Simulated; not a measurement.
## KF (Fm-3m): V_F, q = 0

Aim: the structure, spin and electronic states of V_F in KF (Fm-3m) with charge 0. The model is a cell of 54 host atoms with 1 F taken out.

Main program and level: unnamed code; plane-wave PAW DFT, PBEsol and HSE06; relaxation and single points of a defect supercell.

### Step 1. Starting point

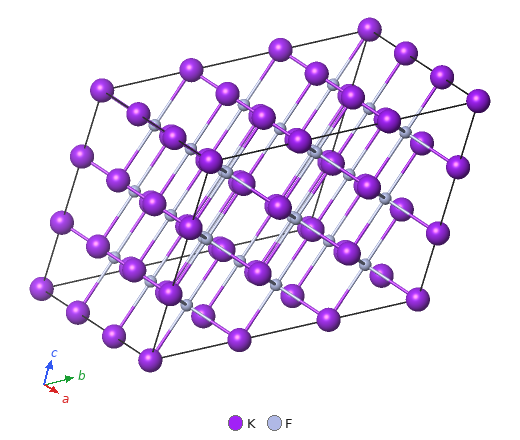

The cell as given, slightly off an axis (potassium purple, fluorine light blue). Bonds to atoms that aren't drawn are left out. Some periodic images of atoms are drawn too.

The cell holds 53 atoms: 27 K and 26 F. Cell: a = 11.262 Å, b = 11.262 Å, c = 11.262 Å, α = 60.0°, β = 60.0°, γ = 60.0°. It derives from KF (space group Fm-3m). Nearest the centre at fractional (0.500, 0.500, 0.500): K28 at 2.65 Å, K32 at 2.65 Å, K44 at 2.65 Å, K34 at 2.65 Å, K50 at 2.65 Å, K46 at 2.65 Å, F12 at 3.75 Å, F24 at 3.75 Å.

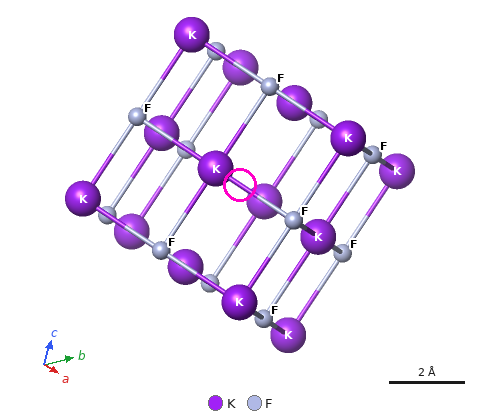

The atoms within 5 Å of the centre. A ring marks the centre wherever it is empty.

As a file:

```xyz
53
Lattice="0.0000 7.9632 7.9632 7.9632 0.0000 7.9632 7.9632 7.9632 0.0000" Properties=species:S:1:pos:R:3 pbc="T T T"
K     0.0000    0.0000    0.0000
F     2.6544    2.6544    2.6544
K     2.6544    2.6544    0.0000
F     5.3088    5.3088    2.6544
K     5.3088    5.3088    0.0000
F     7.9632    7.9632    2.6544
K     2.6544    0.0000    2.6544
F     5.3088    2.6544    5.3088
K     5.3088    2.6544    2.6544
F     7.9632    5.3088    5.3088
K     7.9632    5.3088    2.6544
F    10.6177    7.9632    5.3088
K     5.3088    0.0000    5.3088
F     7.9632    2.6544    7.9632
K     7.9632    2.6544    5.3088
F    10.6177    5.3088    7.9632
K    10.6177    5.3088    5.3088
F    13.2721    7.9632    7.9632
K     0.0000    2.6544    2.6544
F     2.6544    5.3088    5.3088
K     2.6544    5.3088    2.6544
F     5.3088    7.9632    5.3088
K     5.3088    7.9632    2.6544
F     7.9632   10.6177    5.3088
K     2.6544    2.6544    5.3088
F     5.3088    5.3088    7.9632
K     5.3088    5.3088    5.3088
K     7.9632    7.9632    5.3088
F    10.6177   10.6177    7.9632
K     5.3088    2.6544    7.9632
F     7.9632    5.3088   10.6177
K     7.9632    5.3088    7.9632
F    10.6177    7.9632   10.6177
K    10.6177    7.9632    7.9632
F    13.2721   10.6177   10.6177
K     0.0000    5.3088    5.3088
F     2.6544    7.9632    7.9632
K     2.6544    7.9632    5.3088
F     5.3088   10.6177    7.9632
K     5.3088   10.6177    5.3088
F     7.9632   13.2721    7.9632
K     2.6544    5.3088    7.9632
F     5.3088    7.9632   10.6177
K     5.3088    7.9632    7.9632
F     7.9632   10.6177   10.6177
K     7.9632   10.6177    7.9632
F    10.6177   13.2721   10.6177
K     5.3088    5.3088   10.6177
F     7.9632    7.9632   13.2721
K     7.9632    7.9632   10.6177
F    10.6177   10.6177   13.2721
K    10.6177   10.6177   10.6177
F    13.2721   13.2721   13.2721
```

Screening for the image-charge correction: ε∞ = 2.02, ε0 = 6.21, from a response run on this crystal (DFPT, PBEsol) at that run's own cell.

The cell's shortest repeat is 11.3 Å.

The total moment is held at 1 μB.

### Step 2. Relaxation, PBEsol

Each atom starts 0.05 Å or so off its site in a random direction: a symmetric start keeps its symmetry, and would miss off-centre moves and Jahn–Teller distortions. Forces are taken at one point at (¼, ¼, ¼). The electron count is odd, so at least one spin is unpaired; this run locks the moment at 1 μB.

File q0_M1.relax/input.yaml:

```yaml
crystal:
  lattice:
    - [0.0, 2.6544134, 2.6544134]
    - [2.6544134, 0.0, 2.6544134]
    - [2.6544134, 2.6544134, 0.0]
  atoms:
    - { symbol: K, position: [0.0, 0.0, 0.0] }
    - { symbol: F, position: [0.5, 0.5, 0.5] }
  supercell: [3, 3, 3]
  defects: [{ vacancy: 27 }]
basis:
  ecutwfc: 420
  xc_grid: 2
hamiltonian:
  xc: pbesol
  pseudopotentials: { kind: paw, paw: { folder: soft_1 }, xc_functional: pbe }
kpoints:
  mp_grid: { grid: [1, 1, 1], shift: [0.25, 0.25, 0.25] }
magnetization:
  spin_polarized: true
  initial_magnetization: 1
  spin_locking: { lock_magnetization: hard }
scf:
  occupations: { method: fixed }
  max_iter: 60
output:
  forces: true
  charged_corrections:
    epsilon: 2.02
    static_epsilon: 6.21
    defect_position: [0.5, 0.5, 0.5]
relax:
  f_tol: 0.02
  max_steps: 60
  random_displacement: { amplitude: 0.05, seed: 7424 }
checkpoint:
  write: "../q0_M1.relax.run"
  compress: false
  write_wavefunctions: true
  write_every: 100000
```

Started as:

```
> dft run input.yaml --threads 4 --pin off --max-ram 14131MiB --backend cpu --events-out ev --progress --plain --runs-dir out
```

Numbers of over 12 decimals in the logs are rounded to 6 here.

The program printed:

```text
[... repeated set-up lines and file paths are left out, and long positions are rounded to six places ...]
Engine: dft, aarch64-unknown-linux-gnu
Pseudopotentials: kind: paw
Pseudopotential: K, paw, valence charge 9, recommended cutoff 420 eV (normal), soft_1/K.paw
Pseudopotential: F, paw, valence charge 7, recommended cutoff 420 eV (normal), soft_1/F.paw
Functional definition: PBEsol
  exchange = pbesol_x
  correlation = pbesol_c
Crystal: 53 atoms, lattice volume = 1009.949 Å³
Basis set: ecut = 420 eV, 19795 PW (Γ), exchange–correlation on 160×160×160 points (8 copies of the dense FFT grid, shifted against one another)
Bands: 266, of which v1, the nominal top of the filled ones, is band 213 counted from 1 (212 counted from 0)
Symmetry: 1 space group operations
k-points: 1
Non-local potential: K, projectors of the file, l = 0: 3, l = 1: 2, l = 2: 2
Non-local potential: F, projectors of the file, l = 0: 2, l = 1: 2, l = 2: 1
PAW form: soft (Blöchl's): semilocal exchange-correlation on the pseudo side does not see the compensation charge
PAW frozen core: K, regenerated for the run's functional, and the local potential with it (the file was generated under x = pbe(κ = 0.804, μ = 0.219515), c = pbe(β = 0.066725))
PAW frozen core: F, regenerated for the run's functional, and the local potential with it (the file was generated under x = pbe(κ = 0.804, μ = 0.219515), c = pbe(β = 0.066725))
PAW one-centre angular grid: K, 110 points (default); XC on 64 Gauss nodes
PAW one-centre angular grid: F, 110 points (default); XC on 64 Gauss nodes
Initial density: superposition of atomic densities (chi_scale 0.1, normalization cell, long waves kept (reshape's long-wave potential 0.42 eV rms))
Starting moments: Σ|m| = 1 μB on 53 of 53 sites
Initial wavefunctions: pseudopotential atomic-orbital guess
Functional: x = pbesol(κ = 0.804, μ = 0.123457), c = pbesol(β = 0.046)
SCF iter   1: F=—  HF=-61907.867301 eV  |F-HF|=—  |Δ(HF+E_count)|=         —  Δρ=1.12e-1 (↑1.10e-1 ↓1.12e-1)  dr2=4.53e2  dr2_m=1.52e-1  M=1.000 μB ∫|m|=1.068 μB  β_m=0.30  ethr=3.10e-3  ⟨swp⟩=6.0  Hψ=1546  notcnv=0  defer=100
preconditioner: auto → Resta (q_TF=auto, 2.362 Å⁻¹)  ε∞=3.2  [insulator: Δε(μ)=0.028 eV  Ē_g=15.008 eV  n_scr=228 (ndim 8)  ℏωp=22.5 eV  f_vac=0.000  ε∞_Penn≈3.2]
spin=Collinear: Resta preconditioning applied to the charge; magnetization (m = ρ↑ − ρ↓) channel mixes plain (no charge-response kernel on spin).
SCF iter   2: F=—  HF=-61817.584155 eV  |F-HF|=—  |Δ(HF+E_count)|=    9.03e1  Δρ=1.95e-2 (↑1.91e-2 ↓1.95e-2)  dr2=2.09e1  dr2_m=6.26e-2  M=1.000 μB ∫|m|=1.041 μB  β_m=0.32  ethr=3.10e-3  ⟨swp⟩=4.5  Hψ=1179  notcnv=0  defer=99
SCF iter   3: F=—  HF=-61813.450811 eV  |F-HF|=—  |Δ(HF+E_count)|=    4.13e0  Δρ=1.28e-2 (↑1.22e-2 ↓1.28e-2)  dr2=8.25e0  dr2_m=2.98e-2  M=1.000 μB ∫|m|=1.028 μB  β_m=0.59  ethr=3.10e-3  ⟨swp⟩=3.0  Hψ=1000  notcnv=0  defer=100
SCF iter   4: F=—  HF=-61811.756381 eV  |F-HF|=—  |Δ(HF+E_count)|=    1.69e0  Δρ=4.71e-3 (↑4.46e-3 ↓4.71e-3)  dr2=5.63e-1  dr2_m=6.75e-4  M=1.000 μB ∫|m|=1.013 μB  β_m=0.63  ethr=1.94e-3  ⟨swp⟩=2.5  Hψ=940  notcnv=0  defer=101
SCF iter   5: F=—  HF=-61811.844383 eV  |F-HF|=—  |Δ(HF+E_count)|=   8.80e-2  Δρ=2.20e-3 (↑2.20e-3 ↓2.19e-3)  dr2=1.35e-1  dr2_m=2.08e-4  M=1.000 μB ∫|m|=1.013 μB  β_m=0.64  ethr=1.32e-4  ⟨swp⟩=3.5  Hψ=901  notcnv=0  defer=103
SCF iter   6: F=—  HF=-61811.904062 eV  |F-HF|=—  |Δ(HF+E_count)|=   5.97e-2  Δρ=4.15e-4 (↑4.10e-4 ↓4.15e-4)  dr2=8.18e-3  dr2_m=2.26e-5  M=1.000 μB ∫|m|=1.014 μB  β_m=0.82  ethr=3.17e-5  ⟨swp⟩=3.0  Hψ=812  notcnv=0  defer=103
SCF iter   7: F=—  HF=-61811.923835 eV  |F-HF|=—  |Δ(HF+E_count)|=   1.98e-2  Δρ=1.17e-4 (↑1.10e-4 ↓1.17e-4)  dr2=6.22e-4  dr2_m=1.67e-6  M=1.000 μB ∫|m|=1.014 μB  β_m=0.91  ethr=1.92e-6  ⟨swp⟩=2.5  Hψ=857  notcnv=0  defer=103
SCF iter   8: F=—  HF=-61811.924671 eV  |F-HF|=—  |Δ(HF+E_count)|=   8.36e-4  Δρ=6.05e-5 (↑5.96e-5 ↓6.05e-5)  dr2=1.02e-4  dr2_m=2.61e-7  M=1.000 μB ∫|m|=1.014 μB  β_m=0.86  ethr=1.46e-7  ⟨swp⟩=2.5  Hψ=768  notcnv=0  defer=103
SCF iter   9: F=—  HF=-61811.924699 eV  |F-HF|=—  |Δ(HF+E_count)|=   2.81e-5  Δρ=3.75e-5 (↑3.75e-5 ↓3.74e-5)  dr2=3.38e-5  dr2_m=5.61e-8  M=1.000 μB ∫|m|=1.014 μB  β_m=0.74  ethr=2.39e-8  ⟨swp⟩=2.0  Hψ=799  notcnv=0  defer=103
SCF iter  10: F=-61811.924700 eV  HF=-61811.924700 eV  |F-HF|=4.63e-7  |Δ(HF+E_count)|=   5.01e-7  Δρ=5.53e-6 (↑5.53e-6 ↓5.17e-6)  dr2=9.65e-7  dr2_m=5.69e-9  M=1.000 μB ∫|m|=1.014 μB  ethr=2.35e-9  ⟨swp⟩=1.0  Hψ=1339  notcnv=0
SCF 1 converged in 10 iterations: F = -61811.924700 eV  dr2 = 9.65e-7
  greatest PAW one-centre occupation: 0.987 electrons in one spin orbital (limit 2), on the K atom at site 27 (counted from 0), in its partial waves of l = 0
relax step   1: F+E_penalty+E_count = -61811.92470022 eV  Δ(F+E_penalty+E_count) = +0.000e0 eV  max|allowed force component| = 3.299e-1 eV/Å  Δτ_max = 0.0000 Å  (10 SCF iters, dr2 threshold 1.00e-5 eV, accepted)
[... the SCF cycles and remarks between the steps are left out from here to the last step ...]
relax step   2: F+E_penalty+E_count = -61812.06973160 eV  Δ(F+E_penalty+E_count) = -1.450e-1 eV  max|allowed force component| = 3.126e-1 eV/Å  Δτ_max = 0.1949 Å  (8 SCF iters, dr2 threshold 6.80e-6 eV, accepted)
relax step   3: F+E_penalty+E_count = -61812.16041382 eV  Δ(F+E_penalty+E_count) = -9.068e-2 eV  max|allowed force component| = 9.369e-3 eV/Å  Δτ_max = 0.0879 Å  (7 SCF iters, dr2 threshold 6.11e-6 eV, accepted)
iter 1 solved again at ethr=3.18e-10 eV; its pass at ethr=3.10e-3 eV (dr2=1.35e-6 eV) is discarded
SCF iter   1: F=—  HF=-61812.160416 eV  |F-HF|=—  |Δ(HF+E_count)|=         —  Δρ=6.83e-6 (↑6.18e-6 ↓6.83e-6)  dr2=1.35e-6  dr2_m=5.40e-9  M=1.000 μB ∫|m|=1.014 μB  β_m=0.30  ethr=3.18e-10  ⟨swp⟩=1.0  Hψ=1370  notcnv=0  defer=103
SCF iter   2: F=—  HF=-61812.160415 eV  |F-HF|=—  |Δ(HF+E_count)|=   8.72e-7  Δρ=2.74e-6 (↑2.31e-6 ↓2.74e-6)  dr2=3.84e-7  dr2_m=3.22e-9  M=1.000 μB ∫|m|=1.014 μB  β_m=0.41  ethr=3.18e-10  ⟨swp⟩=2.0  Hψ=670  notcnv=0  defer=103
SCF iter   3: F=—  HF=-61812.160415 eV  |F-HF|=—  |Δ(HF+E_count)|=   6.12e-7  Δρ=1.31e-6 (↑1.21e-6 ↓1.31e-6)  dr2=1.34e-7  dr2_m=1.02e-9  M=1.000 μB ∫|m|=1.014 μB  β_m=0.70  ethr=9.04e-11  ⟨swp⟩=2.0  Hψ=723  notcnv=0  defer=103
SCF iter   4: F=-61812.160415 eV  HF=-61812.160415 eV  |F-HF|=1.15e-8  |Δ(HF+E_count)|=   1.62e-7  Δρ=1.99e-7 (↑1.68e-7 ↓1.99e-7)  dr2=2.92e-9  dr2_m=3.46e-11  M=1.000 μB ∫|m|=1.014 μB  ethr=2.35e-11  ⟨swp⟩=3.5  Hψ=1336  notcnv=0
SCF 4 converged in 4 iterations: F = -61812.160415 eV  dr2 = 2.92e-9
relax step   4: F+E_penalty+E_count = -61812.16041467 eV  Δ(F+E_penalty+E_count) = -8.472e-7 eV  max|allowed force component| = 9.406e-3 eV/Å  Δτ_max = 0.0000 Å  (4 SCF iters, accepted)
NSCF: frozen V_eff on 1 k-points
the search or the solves at the SCF's close seem to have found levels that the self-consistency loop had missed (the run counts 4). By its estimate they hold under 1e-12 electrons; where the run keeps them, the occupations were computed again with them
SCF converged after 4 iterations
Magnetization: 1.0000 μB (213.0000 up, 212.0000 down)
Absolute magnetization: 1.0164 μB (∫|ρ↑−ρ↓|, with the PAW one-centre terms)
Spin contamination: 0.0003 ħ² per cell (⟨S²⟩ above its minimum at these occupations)
Per-site moments (μB) at R_I (Å): [(0.000567456, 1.084836), (0.000207416, 1.093792), (0.000555625, 1.092184), [... 50 left out ...]
Free energy (F): -61812.160415 eV
Harris-Foulkes:  -61812.160415 eV  (|F-HF|=1.15e-8)
Internal energy: -61812.160415 eV  (E = F + TS)
E sigma→0 (E₀):  -61812.160415 eV
Fermi energy:    6.547402 (↑ 6.547402, ↓ 1.391870) eV
--- Per-component energies (eV) ---
  E_band       = -3323.276768
  E_kinetic    = 12038.660167
  E_local      = -29880.965611  (includes V_loc(G=0)·N_el)
  E_nonlocal   = 2637.529504
  E_hartree    = 10792.861595
  E_xc         = -5614.256116
  E_vxc        = -7018.558105  (∫ρ·V_xc dr)
  E_paw        = -25718.359260  (= ΣΔE_a)
  E_vpaw       = -2685.684500  (= ΣTr[D̂ρ^β])
  E_aug_tail   = 0.018012  (compensation charges beyond the density's cutoff)
  E_ewald      = -26071.665118
  E_core_change = 4.016412  (= ΣΔE_core)
  E_smearing   = -0.000000  (= −TS)
  E_closure    = -0.000000  (closes the sum)
  Σ components = -61812.160415   (vs F -61812.160415, Δ=0.00e0)
--- Forces (eV/Å), atoms counted from 1 ---
  atom   1  K     -0.00018508     0.00069299     0.00144347
  atom   2  F     -0.00072560    -0.00157997    -0.00186302
  [... 9 atoms left out ...]
  atom  12  F     -0.00464994    -0.00361149     0.00460135
  [... 3 atoms left out ...]
  atom  16  F     -0.00445958    -0.00435887    -0.00307354
  [... 11 atoms left out ...]
  atom  28  K      0.00184280    -0.00145929    -0.00617745
  atom  29  F     -0.00826607    -0.00335560    -0.00058524
  [... 1 atom left out ...]
  atom  31  F     -0.00157531     0.00441094    -0.00603803
  atom  32  K     -0.00064216    -0.00370900     0.00508591
  [... 1 atom left out ...]
  atom  34  K      0.00361475     0.00240162     0.00166454
  [... 9 atoms left out ...]
  atom  44  K     -0.00298527    -0.00819744    -0.00064756
  [... 1 atom left out ...]
  atom  46  K      0.00641204     0.00806038     0.00492483
  [... 3 atoms left out ...]
  atom  50  K      0.00272672    -0.00253239     0.00236084
  [... 3 atoms left out ...]
  max |Σ_I F_I| component: 2.85e-6 eV/Å
--- Band table (eV) ---
  k-point 0 ↑: bands = ["-24.5130", "-24.4838", "-24.4793", "-24.4770", [... 258 left out ...] "11.8473", "11.9002", "11.9019", "11.9585"]
  k-point 0 ↓: bands = ["-24.4983", "-24.4672", "-24.4615", "-24.4593", [... 258 left out ...] "11.8781", "11.9291", "11.9308", "11.9794"]
--- Relaxed structure (4 steps of the walk, 4 accepted, 0 SCFs on fresh bases) ---
  F+E_penalty+E_count = -61812.16041467 eV   max|allowed force component| = 9.406e-3 eV/Å
  atoms:
    - { symbol: K, position: [-0.000128, 0.000484, -9.446863096271947e-5] }
    - { symbol: F, position: [0.166423, 0.166955, 0.166422] }
    [... 9 atoms left out ...]
    - { symbol: F, position: [0.165621, 0.500360, 0.834394] }
    [... 3 atoms left out ...]
    - { symbol: F, position: [0.166021, 0.834591, 0.500012] }
    [... 11 atoms left out ...]
    - { symbol: K, position: [0.327064, 0.327520, 0.672816] }
    - { symbol: F, position: [0.499882, 0.500587, 0.834239] }
    [... 1 atom left out ...]
    - { symbol: F, position: [0.499993, 0.834853, 0.165479] }
    - { symbol: K, position: [0.327068, 0.673178, 0.327028] }
    [... 1 atom left out ...]
    - { symbol: K, position: [0.326947, 0.673336, 0.672917] }
    [... 9 atoms left out ...]
    - { symbol: K, position: [0.672951, 0.327260, 0.327254] }
    [... 1 atom left out ...]
    - { symbol: K, position: [0.672756, 0.327324, 0.672726] }
    [... 3 atoms left out ...]
    - { symbol: K, position: [0.672898, 0.673299, 0.327033] }
    [... 3 atoms left out ...]
```

It took 1.7 min on 4 threads of Arm Neoverse V1, shared host; peak memory 3 GiB; 6.8 min of CPU time.

The steps of the relaxation:

```tsv
step	energy less that of the first step (eV)	largest force component (eV/Å)
1	0.0000	0.3299
2	-0.1450	0.3126
3	-0.2357	0.0094
4	-0.2357	0.0094
```

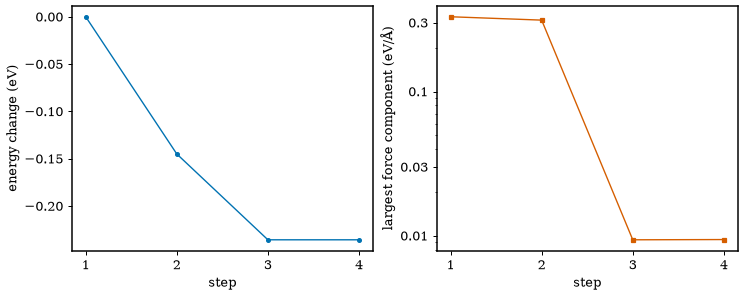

Energy and largest force along the relaxation.

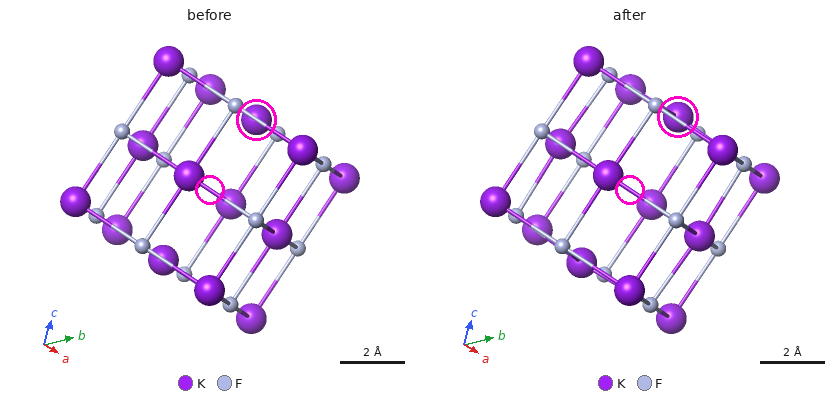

Before and after: the atoms that start within 5 Å of the centre. K34, which moves most, is ringed if it is among them. A ring with no atom in it marks the empty centre.

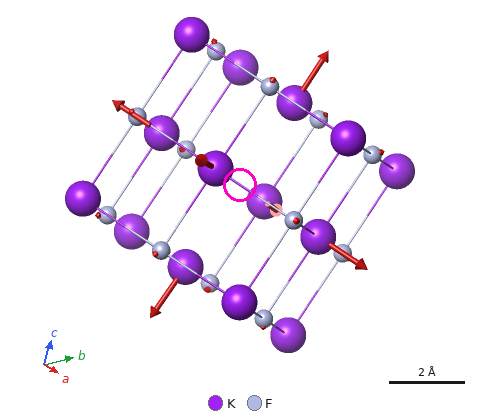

Displacements in the relaxation from the typed sites near the centre, exaggerated, the mean shift taken out; the longest in the cell stands for 0.10 Å. A ring marks the centre wherever it is empty.

The atoms that moved most (Å, from the sites as typed, ahead of the random displacement, the mean shift of all atoms taken out):

```tsv
atom	dx	dy	dz	length
K34	0.100	0.000	-0.001	0.100
K44	-0.100	0.003	-0.001	0.100
K50	0.000	0.001	0.099	0.099
K28	0.000	0.001	-0.099	0.099
K32	-0.001	-0.099	-0.001	0.099
K46	-0.002	0.098	-0.002	0.098
F41	0.000	0.024	0.005	0.025
F49	0.003	0.000	0.024	0.025
```

The largest force component ends at 0.0094 eV/Å, within the tolerance of 0.02 eV/Å. The energy fell by 0.24 eV, counted from the randomly displaced start.

Neighbours of the ideal centre at the end:

```tsv
atom	distance (Å)
K28	2.751
K46	2.751
K44	2.751
K32	2.755
K50	2.757
K34	2.757
F24	3.760
F22	3.761
F43	3.762
F39	3.762
F10	3.764
F16	3.765
F45	3.766
F26	3.766
F12	3.766
F29	3.767
```

(Part 1 of 2 ends here.)

[Logs are printed without paths, hosts, clocks, repeated set-up lines and the standing remarks that a program may print on its own settings, such as how far it seeks lower states.]

[Hosts, paths, dates, database ids (printed as entryN), source tags and the programs' standing remarks are cut or masked in the printed files.]

[A defect's name tells the site on which it was built; relaxed atoms can leave that site.]

[For some hosts the program warned that the k-mesh of the response run may be too coarse for force constants and the static dielectric constant; such warnings are not shown here.]
